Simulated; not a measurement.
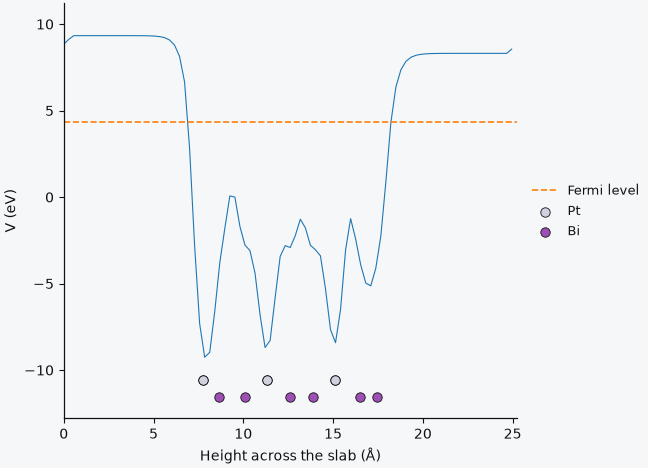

Plane-averaged electrostatic potential energy of an electron across the slab; circles at the bottom mark the heights of the atoms.

The material is a (100) slab cut from BiPt (P6_3/mmc), ended by Bi above and Pt below, 12 atoms in the cell.

Computed with an electronic-structure code: DFT PBE, scalar-relativistic, plane waves, PAW, no spin polarisation, 8×6×1 k mesh, 420 eV cutoff.

**Read off the work function of each face.**

The work function is 3.97 eV at the right face and 4.99 eV at the left.

**Do the two faces differ, and what does that say about the slab's dipole?**

The vacuum level is 1.02 eV higher at the left than at the right, so the slab carries a dipole along its normal; the ramp in the vacuum, at or near the edge of the plot, is the dipole correction that keeps each side flat.

Spin-orbit coupling is left out, which matters for Bi and Pt.

The PBE single point behind this (12 atoms in its input) took 4.9 min of wall time on 4 threads of Arm Neoverse V1, with a peak memory of 3.6 GiB. The host was shared with other jobs. The program was a development build.
